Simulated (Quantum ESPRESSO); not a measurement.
# Magnetic state of Fe2As from several starts, part 2 of 2

A self-consistent run ends on one state, which hangs on the start. Several orders of Fe2As are started in Quantum ESPRESSO and their energies compared.

Quantum ESPRESSO 7.5; PBE; plane waves with GBRV 1.5 PBE potentials, no spin-orbit coupling.

So far, integrated |m| (μB): step 2 (run 1, typed as ferro ++++) 7.35; step 3 (run 2 (antiferro +−+−)) 7.40.

The database entry behind the starting cell is an old determination (1935), so it need not match the best structure at ambient conditions.

## Step 4: Run 3, typed as antiferro q=(0,1/2,1/2) +−+−+−−+

This order needs a doubled cell of 12 atoms. The wavevector q is in fractions of the reciprocal vectors of the crystal's primitive cell, as the cells of these inputs are built from it; moments change sign between cells as cos(2π q·R).

pw.in reads:

```
&CONTROL
  calculation = 'scf'
  prefix = 'pwscf'
  outdir = './tmp'
  pseudo_dir = './pseudo'
  disk_io = 'nowf'
/
&SYSTEM
  ibrav = 0
  celldm(1) = 8
  nat = 12
  ntyp = 3
  ecutwfc = 40
  ecutrho = 280
  nbnd = 92
  occupations = 'smearing'
  smearing = 'fd'
  degauss = 0.00367493
  nspin = 2
  starting_magnetization(1) = 0.175
  starting_magnetization(2) = -0.175
  starting_magnetization(3) = 0
/
&ELECTRONS
  conv_thr = 2.4d-08
  electron_maxstep = 150
  mixing_beta = 0.3
/
ATOMIC_SPECIES
Fe1    55.8450 fe_pbe_v1.5.uspp.F.UPF
Fe2    55.8450 fe_pbe_v1.5.uspp.F.UPF
As     74.9216 as_pbe_v1.uspp.F.UPF
CELL_PARAMETERS alat
   0.8567545817522    0.0000000000000    0.0000000000000
   0.0000000000000    1.7135091635044    0.0000000000000
   0.0000000000000    0.8567545817522    1.4109167677987
ATOMIC_POSITIONS crystal
Fe1     0.0000000000    0.0000000000    0.0000000000
Fe2     0.0000000000    0.5000000000    0.0000000000
Fe1     0.5000000000    0.2500000000    0.0000000000
Fe2     0.5000000000    0.7500000000    0.0000000000
Fe1     0.0000000000    0.0850000000    0.3300000000
Fe2     0.0000000000    0.5850000000    0.3300000000
Fe2     0.5000000000    0.6650000000    0.6700000000
Fe1     0.5000000000    0.1650000000    0.6700000000
As      0.0000000000    0.8825000000    0.7350000000
As      0.0000000000    0.3825000000    0.7350000000
As      0.5000000000    0.8675000000    0.2650000000
As      0.5000000000    0.3675000000    0.2650000000
K_POINTS automatic
8 4 8 0 0 0
```

Run with:

```
$ OMP_NUM_THREADS=1 mpirun -n 4 pw.x -nk 4 -in pw.in > pw.out
```

What it wrote:

```text
     [... lines left out ...]
Program PWSCF v.7.5 starts
     [... lines left out ...]
     number of atoms/cell      =           12
     [... lines left out ...]
     number of electrons       =       148.00
     number of Kohn-Sham states=           92
     kinetic-energy cutoff     =      40.0000  Ry
     charge density cutoff     =     280.0000  Ry
     scf convergence threshold =      2.4E-08
     [... lines left out ...]
      4 Sym. Ops., with inversion, found ( 2 have fractional translation)
     [... lines left out ...]
     number of k points=    90  Fermi-Dirac smearing, width (Ry)=  0.0037
     [... lines left out ...]
     iteration # 22     ecut=    40.00 Ry     beta= 0.30
     [... lines left out ...]
     Magnetic moment per site  (integrated on atomic sphere of radius R)
     atom   1 (R=0.235)  charge= 14.3777  magn=  1.6244
     atom   2 (R=0.235)  charge= 14.3777  magn= -1.6243
     atom   3 (R=0.235)  charge= 14.3777  magn=  1.6244
     atom   4 (R=0.235)  charge= 14.3777  magn= -1.6243
     atom   5 (R=0.235)  charge= 14.2026  magn=  2.4272
     atom   6 (R=0.235)  charge= 14.2027  magn= -2.4272
     atom   7 (R=0.235)  charge= 14.2027  magn= -2.4272
     atom   8 (R=0.235)  charge= 14.2026  magn=  2.4272
     atom   9 (R=0.235)  charge=  2.6654  magn=  0.0003
     atom  10 (R=0.235)  charge=  2.6654  magn= -0.0003
     atom  11 (R=0.235)  charge=  2.6654  magn= -0.0003
     atom  12 (R=0.235)  charge=  2.6654  magn=  0.0003
     [... lines left out ...]
     the Fermi energy is    15.4294 ev
!    total energy              =   -2163.87408166 Ry
     estimated scf accuracy    <       0.00000002 Ry
     smearing contrib. (-TS)   =      -0.00839354 Ry
     [... lines left out ...]
     total magnetization       =     0.00 Bohr mag/cell
     absolute magnetization    =    17.38 Bohr mag/cell
     convergence has been achieved in  22 iterations
```

It took 17 min on 4 MPI ranks of Arm Neoverse V1, shared host; peak memory 1.9 GiB.

Spin moment in the atom's sphere by atom:

| atom | spin moment in the atom's sphere (μB) |
| --- | --- |
| Fe1 | 1.62 |
| Fe2 | -1.62 |
| Fe3 | 1.62 |
| Fe4 | -1.62 |
| Fe5 | 2.43 |
| Fe6 | -2.43 |
| Fe7 | -2.43 |
| Fe8 | 2.43 |
| As9 | 0.00 |
| As10 | 0.00 |
| As11 | 0.00 |
| As12 | 0.00 |

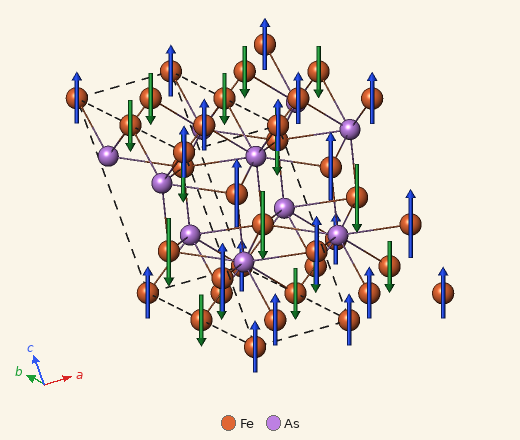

Spin moment in the atom's sphere as arrows, the longest 2.43 μB. Up and down stand for the sign. Arrows give size and sign along the axis of quantisation, drawn up and down the page. The two directions have two colours. Bonds to atoms that aren't drawn are left out. 2×1×1 cells are drawn. Some periodic images of atoms are drawn too.

Numbers from this step:

```
smearing term TS : 0.1142 eV
net moment       : 0 μB
integrated |m|   : 17.38 μB
final state      : antiferromagnetic
```

## Step 5: Run 4 (antiferro q=(0,0,1/2) +−−++−−+)

The cell is doubled to 12 atoms to hold this order.

pw.in reads:

```
&CONTROL
  calculation = 'scf'
  prefix = 'pwscf'
  outdir = './tmp'
  pseudo_dir = './pseudo'
  disk_io = 'nowf'
/
&SYSTEM
  ibrav = 0
  celldm(1) = 8
  nat = 12
  ntyp = 3
  ecutwfc = 40
  ecutrho = 280
  nbnd = 92
  occupations = 'smearing'
  smearing = 'fd'
  degauss = 0.00367493
  nspin = 2
  starting_magnetization(1) = 0.175
  starting_magnetization(2) = -0.175
  starting_magnetization(3) = 0
/
&ELECTRONS
  conv_thr = 2.4d-08
  electron_maxstep = 150
  mixing_beta = 0.3
/
ATOMIC_SPECIES
Fe1    55.8450 fe_pbe_v1.5.uspp.F.UPF
Fe2    55.8450 fe_pbe_v1.5.uspp.F.UPF
As     74.9216 as_pbe_v1.uspp.F.UPF
CELL_PARAMETERS alat
   0.8567545817522    0.0000000000000    0.0000000000000
   0.0000000000000    0.8567545817522    0.0000000000000
   0.0000000000000    0.0000000000000    2.8218335355974
ATOMIC_POSITIONS crystal
Fe1     0.0000000000    0.0000000000    0.0000000000
Fe2     0.0000000000    0.0000000000    0.5000000000
Fe2     0.5000000000    0.5000000000    0.0000000000
Fe1     0.5000000000    0.5000000000    0.5000000000
Fe1     0.0000000000    0.5000000000    0.1650000000
Fe2     0.0000000000    0.5000000000    0.6650000000
Fe2     0.5000000000    0.0000000000    0.3350000000
Fe1     0.5000000000    0.0000000000    0.8350000000
As      0.0000000000    0.5000000000    0.3675000000
As      0.0000000000    0.5000000000    0.8675000000
As      0.5000000000    0.0000000000    0.1325000000
As      0.5000000000    0.0000000000    0.6325000000
K_POINTS automatic
8 8 4 0 0 0
```

What it wrote:

```text
     [... lines left out ...]
Program PWSCF v.7.5 starts
     [... lines left out ...]
     number of atoms/cell      =           12
     [... lines left out ...]
     number of electrons       =       148.00
     number of Kohn-Sham states=           92
     kinetic-energy cutoff     =      40.0000  Ry
     charge density cutoff     =     280.0000  Ry
     scf convergence threshold =      2.4E-08
     [... lines left out ...]
      8 Sym. Ops. (no inversion) found
     [... lines left out ...]
     number of k points=    45  Fermi-Dirac smearing, width (Ry)=  0.0037
     [... lines left out ...]
     iteration # 53     ecut=    40.00 Ry     beta= 0.30
     [... lines left out ...]
     Magnetic moment per site  (integrated on atomic sphere of radius R)
     atom   1 (R=0.235)  charge= 14.3792  magn=  1.4801
     atom   2 (R=0.235)  charge= 14.3795  magn= -1.4798
     atom   3 (R=0.235)  charge= 14.3793  magn=  1.4799
     atom   4 (R=0.235)  charge= 14.3795  magn= -1.4796
     atom   5 (R=0.235)  charge= 14.2118  magn=  2.3180
     atom   6 (R=0.235)  charge= 14.2116  magn= -2.3180
     atom   7 (R=0.235)  charge= 14.2116  magn= -2.3180
     atom   8 (R=0.235)  charge= 14.2118  magn=  2.3180
     atom   9 (R=0.235)  charge=  2.6561  magn=  0.0324
     atom  10 (R=0.235)  charge=  2.6564  magn= -0.0324
     atom  11 (R=0.235)  charge=  2.6564  magn= -0.0324
     atom  12 (R=0.235)  charge=  2.6561  magn=  0.0324
     [... lines left out ...]
     the Fermi energy is    15.5091 ev
!    total energy              =   -2163.90070330 Ry
     estimated scf accuracy    <          3.3E-09 Ry
     smearing contrib. (-TS)   =      -0.00810797 Ry
     [... lines left out ...]
     total magnetization       =     0.00 Bohr mag/cell
     absolute magnetization    =    16.30 Bohr mag/cell
     convergence has been achieved in  53 iterations
```

It took 19 min on 4 MPI ranks; peak memory 1.3 GiB.

Read from the output:

```
smearing term TS : 0.1103 eV
net moment       : 0 μB
integrated |m|   : 16.30 μB
final state      : antiferromagnetic
largest moment   : 2.318 μB
```

The typed signs were not kept.

## Step 6: Run 5 (antiferro q=(0,1/2,0) +−+−+−+−)

This order needs a doubled cell of 12 atoms.

pw.in reads:

```
&CONTROL
  calculation = 'scf'
  prefix = 'pwscf'
  outdir = './tmp'
  pseudo_dir = './pseudo'
  disk_io = 'nowf'
/
&SYSTEM
  ibrav = 0
  celldm(1) = 8
  nat = 12
  ntyp = 3
  ecutwfc = 40
  ecutrho = 280
  nbnd = 92
  occupations = 'smearing'
  smearing = 'fd'
  degauss = 0.00367493
  nspin = 2
  starting_magnetization(1) = 0.175
  starting_magnetization(2) = -0.175
  starting_magnetization(3) = 0
/
&ELECTRONS
  conv_thr = 2.4d-08
  electron_maxstep = 150
  mixing_beta = 0.3
/
ATOMIC_SPECIES
Fe1    55.8450 fe_pbe_v1.5.uspp.F.UPF
Fe2    55.8450 fe_pbe_v1.5.uspp.F.UPF
As     74.9216 as_pbe_v1.uspp.F.UPF
CELL_PARAMETERS alat
   0.8567545817522    0.0000000000000    0.0000000000000
   0.0000000000000    1.7135091635044    0.0000000000000
   0.0000000000000    0.0000000000000    1.4109167677987
ATOMIC_POSITIONS crystal
Fe1     0.0000000000    0.0000000000    0.0000000000
Fe2     0.0000000000    0.5000000000    0.0000000000
Fe1     0.5000000000    0.2500000000    0.0000000000
Fe2     0.5000000000    0.7500000000    0.0000000000
Fe1     0.0000000000    0.2500000000    0.3300000000
Fe2     0.0000000000    0.7500000000    0.3300000000
Fe1     0.5000000000    0.0000000000    0.6700000000
Fe2     0.5000000000    0.5000000000    0.6700000000
As      0.0000000000    0.2500000000    0.7350000000
As      0.0000000000    0.7500000000    0.7350000000
As      0.5000000000    0.0000000000    0.2650000000
As      0.5000000000    0.5000000000    0.2650000000
K_POINTS automatic
8 4 8 0 0 0
```

What it wrote:

```text
     [... lines left out ...]
Program PWSCF v.7.5 starts
     [... lines left out ...]
     number of atoms/cell      =           12
     [... lines left out ...]
     number of electrons       =       148.00
     number of Kohn-Sham states=           92
     kinetic-energy cutoff     =      40.0000  Ry
     charge density cutoff     =     280.0000  Ry
     scf convergence threshold =      2.4E-08
     [... lines left out ...]
      4 Sym. Ops., with inversion, found ( 2 have fractional translation)
     [... lines left out ...]
     number of k points=    90  Fermi-Dirac smearing, width (Ry)=  0.0037
     [... lines left out ...]
     iteration # 25     ecut=    40.00 Ry     beta= 0.30
     [... lines left out ...]
     Magnetic moment per site  (integrated on atomic sphere of radius R)
     atom   1 (R=0.235)  charge= 14.3790  magn=  1.5265
     atom   2 (R=0.235)  charge= 14.3790  magn= -1.5265
     atom   3 (R=0.235)  charge= 14.3790  magn=  1.5265
     atom   4 (R=0.235)  charge= 14.3790  magn= -1.5265
     atom   5 (R=0.235)  charge= 14.2065  magn=  2.3663
     atom   6 (R=0.235)  charge= 14.2065  magn= -2.3663
     atom   7 (R=0.235)  charge= 14.2065  magn=  2.3663
     atom   8 (R=0.235)  charge= 14.2065  magn= -2.3663
     atom   9 (R=0.235)  charge=  2.6631  magn= -0.0242
     atom  10 (R=0.235)  charge=  2.6631  magn=  0.0242
     atom  11 (R=0.235)  charge=  2.6631  magn= -0.0242
     atom  12 (R=0.235)  charge=  2.6631  magn=  0.0242
     [... lines left out ...]
     the Fermi energy is    15.4343 ev
!    total energy              =   -2163.85924683 Ry
     estimated scf accuracy    <          5.7E-09 Ry
     smearing contrib. (-TS)   =      -0.00870865 Ry
     [... lines left out ...]
     total magnetization       =    -0.00 Bohr mag/cell
     absolute magnetization    =    16.68 Bohr mag/cell
     convergence has been achieved in  25 iterations
```

Elapsed: 17 min, on 4 MPI ranks; peak memory 1.9 GiB.

This step gave:

- smearing term TS: 0.1185 eV
- net moment: 0 μB
- integrated |m|: 16.68 μB
- final state: antiferromagnetic
- largest moment: 2.366 μB

## Step 7: Start 6: antiferro q=(0,1/2,0) +−+−+−−+

This order needs a doubled cell of 12 atoms.

pw.in: that of step 6 with these lines changed.

```diff
@@ -43,4 +43,4 @@
 Fe2     0.0000000000    0.7500000000    0.3300000000
-Fe1     0.5000000000    0.0000000000    0.6700000000
-Fe2     0.5000000000    0.5000000000    0.6700000000
+Fe2     0.5000000000    0.0000000000    0.6700000000
+Fe1     0.5000000000    0.5000000000    0.6700000000
 As      0.0000000000    0.2500000000    0.7350000000
```

What it wrote:

```text
     [... lines left out ...]
Program PWSCF v.7.5 starts
     [... lines left out ...]
     number of atoms/cell      =           12
     [... lines left out ...]
     number of electrons       =       148.00
     number of Kohn-Sham states=           92
     kinetic-energy cutoff     =      40.0000  Ry
     charge density cutoff     =     280.0000  Ry
     scf convergence threshold =      2.4E-08
     [... lines left out ...]
      2 Sym. Ops. (no inversion) found
     [... lines left out ...]
     number of k points=    90  Fermi-Dirac smearing, width (Ry)=  0.0037
     [... lines left out ...]
     iteration # 71     ecut=    40.00 Ry     beta= 0.30
     [... lines left out ...]
     Magnetic moment per site  (integrated on atomic sphere of radius R)
     atom   1 (R=0.235)  charge= 14.3842  magn=  1.3143
     atom   2 (R=0.235)  charge= 14.3841  magn= -1.3141
     atom   3 (R=0.235)  charge= 14.3734  magn=  1.6445
     atom   4 (R=0.235)  charge= 14.3732  magn= -1.6446
     atom   5 (R=0.235)  charge= 14.2046  magn=  2.4336
     atom   6 (R=0.235)  charge= 14.2045  magn= -2.4336
     atom   7 (R=0.235)  charge= 14.2042  magn= -2.3584
     atom   8 (R=0.235)  charge= 14.2041  magn=  2.3583
     atom   9 (R=0.235)  charge=  2.6623  magn= -0.0256
     atom  10 (R=0.235)  charge=  2.6623  magn=  0.0256
     atom  11 (R=0.235)  charge=  2.6648  magn= -0.0056
     atom  12 (R=0.235)  charge=  2.6647  magn=  0.0056
     [... lines left out ...]
     the Fermi energy is    15.4579 ev
!    total energy              =   -2163.86488743 Ry
     estimated scf accuracy    <       0.00000002 Ry
     smearing contrib. (-TS)   =      -0.00748818 Ry
     [... lines left out ...]
     total magnetization       =     0.00 Bohr mag/cell
     absolute magnetization    =    16.60 Bohr mag/cell
     convergence has been achieved in  71 iterations
```

Wall time 45 min (4 MPI ranks); peak memory 1.9 GiB.

Read from the output:

| Item | Value |
| --- | --- |
| smearing term TS | 0.1019 eV |
| net moment | 0 μB |
| integrated \|m\| | 16.60 μB |
| final state | antiferromagnetic |
| largest moment | 2.434 μB |

## Step 8: Start 7: no spin polarisation

pw.in reads:

```
&CONTROL
  calculation = 'scf'
  prefix = 'pwscf'
  outdir = './tmp'
  pseudo_dir = './pseudo'
  disk_io = 'nowf'
/
&SYSTEM
  ibrav = 0
  celldm(1) = 8
  nat = 6
  ntyp = 2
  ecutwfc = 40
  ecutrho = 280
  nbnd = 48
  occupations = 'smearing'
  smearing = 'fd'
  degauss = 0.00367493
/
&ELECTRONS
  conv_thr = 1.2d-08
  electron_maxstep = 150
  mixing_beta = 0.3
/
ATOMIC_SPECIES
Fe     55.8450 fe_pbe_v1.5.uspp.F.UPF
As     74.9216 as_pbe_v1.uspp.F.UPF
CELL_PARAMETERS alat
   0.8567545817522    0.0000000000000    0.0000000000000
   0.0000000000000    0.8567545817522    0.0000000000000
   0.0000000000000    0.0000000000000    1.4109167677987
ATOMIC_POSITIONS crystal
Fe      0.0000000000    0.0000000000    0.0000000000
Fe      0.5000000000    0.5000000000    0.0000000000
Fe      0.0000000000    0.5000000000    0.3300000000
Fe      0.5000000000    0.0000000000    0.6700000000
As      0.0000000000    0.5000000000    0.7350000000
As      0.5000000000    0.0000000000    0.2650000000
K_POINTS automatic
8 8 8 0 0 0
```

What it wrote:

```text
     [... lines left out ...]
Program PWSCF v.7.5 starts
     [... lines left out ...]
     number of atoms/cell      =            6
     [... lines left out ...]
     number of electrons       =        74.00
     number of Kohn-Sham states=           48
     kinetic-energy cutoff     =      40.0000  Ry
     charge density cutoff     =     280.0000  Ry
     scf convergence threshold =      1.2E-08
     [... lines left out ...]
     16 Sym. Ops., with inversion, found ( 8 have fractional translation)
     [... lines left out ...]
     number of k points=    75  Fermi-Dirac smearing, width (Ry)=  0.0037
     [... lines left out ...]
     iteration # 16     ecut=    40.00 Ry     beta= 0.30
     [... lines left out ...]
     the Fermi energy is    15.1507 ev
!    total energy              =   -1081.86837377 Ry
     estimated scf accuracy    <          2.4E-10 Ry
     smearing contrib. (-TS)   =      -0.00941317 Ry
     [... lines left out ...]
     convergence has been achieved in  16 iterations
```

It took 57 s on 4 MPI ranks; peak memory 0.51 GiB; 3.8 min of CPU time.

Numbers from this step:

```yaml
smearing_term_ts: 0.1281 eV
final_state: non-magnetic (no spin polarisation)
```

## Step 9: The states side by side

An order is kept where moments of 0.15 μB or more survive with the typed signs; meshes match where a doubled cell samples the same k points as the first cell.

Orders:

| start | final state | typed order kept | energy over the lowest (meV a seeded atom) | largest site moment (μB) | net moment (μB a cell of the first run) | mesh matched | CPU time (s) |
| --- | --- | --- | --- | --- | --- | --- | --- |
| ferro ++++ | ferromagnetic | yes | 16.81 | 2.38 | 6.652 | yes | 608.7 |
| antiferro +-+- | antiferromagnetic | yes | 125.5 | 2.384 | 0.001044 | yes | 1611 |
| antiferro q=(0,1/2,1/2) +-+-+--+ | antiferromagnetic | yes | 45.28 | 2.427 | 0 | yes | 4027 |
| antiferro q=(0,0,1/2) +--++--+ | antiferromagnetic | no | 0 | 2.318 | 0 | yes | 4504 |
| antiferro q=(0,1/2,0) +-+-+-+- | antiferromagnetic | yes | 70.51 | 2.366 | 0 | yes | 4083 |
| antiferro q=(0,1/2,0) +-+-+--+ | antiferromagnetic | yes | 60.91 | 2.434 | 0 | yes | 10789 |
| no spin polarisation | non-magnetic | - | 278.8 | 0 | 0 | yes | 227.6 |

## Step 10: Results

```yaml
lowest_state_found: antiferromagnetic (from antiferro q=(0,0,1/2) +--++--+)
largest_site_moment: 2.32 μB
next_state_with_moments: ferromagnetic, 16.8 meV a seeded atom higher
state_without_moments: 279 meV a seeded atom higher
```

**Reading.** 1 start left the typed signs, so such an energy belongs to the state reached, not the one typed. This is the lowest of 7 collinear or spinless starts, no proof of the ground state.

[Logs and program files are shortened in this print: banners, set-up blocks, solver, clock and traceback lines can be left out without a mark of their own.]

[Logs are printed without paths, hosts, clocks, repeated set-up lines and the standing remarks that a program may print on its own settings, such as how far it seeks lower states.]

[Hosts, paths, dates, database ids (printed as entryN), source tags and the programs' standing remarks are cut or masked in the printed files.]

[Where a cell is said to come from a database of computed structures, the database is the Materials Project.]
